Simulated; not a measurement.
# Relaxation around S on the O site in In₂O₃

S on the O site in In₂O₃, a crystal with space group R3̄c: charge state +1, in a supercell of 80 atoms whose total spin moment was set to 1 μB. The atoms were relaxed with r²SCAN.

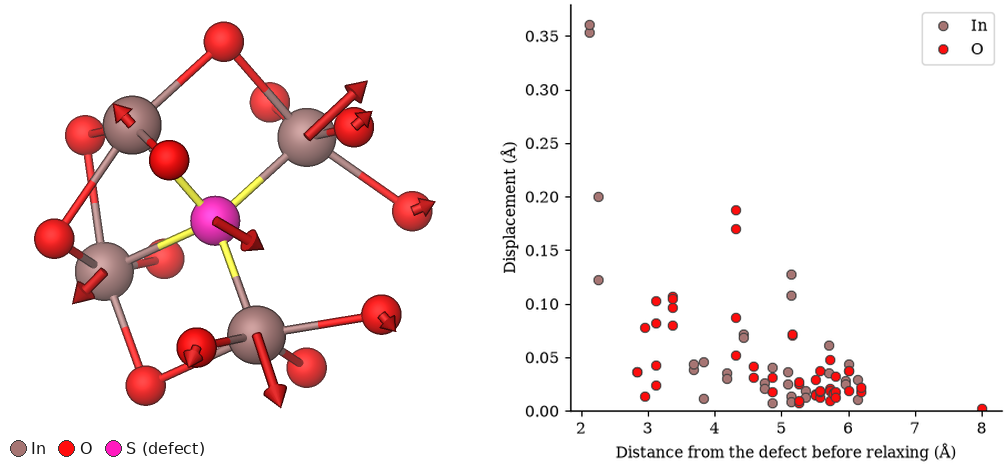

Left: the surroundings of the defect before relaxing, with arrows 4 times as long as the displacements. Right: how far each other atom moves.

The nearest neighbours of the S atom are four In. Their distance from it grows from 2.19 to 2.48 Å on average. S itself leaves the site's centre by 0.27 Å. The largest displacement of another atom is 0.36 Å; beyond 5.5 Å, half the shortest distance between a defect and its periodic image, no atom moves by more than 0.07 Å.

Measured cost: 11 min on 8 threads of AMD EPYC 7R32 (Zen 2), shared host (relaxation of atoms, r2SCAN, spin-polarised, In32SO47, 80 atoms, charge +1, k-mesh 1×1×1, cutoff 500 eV).
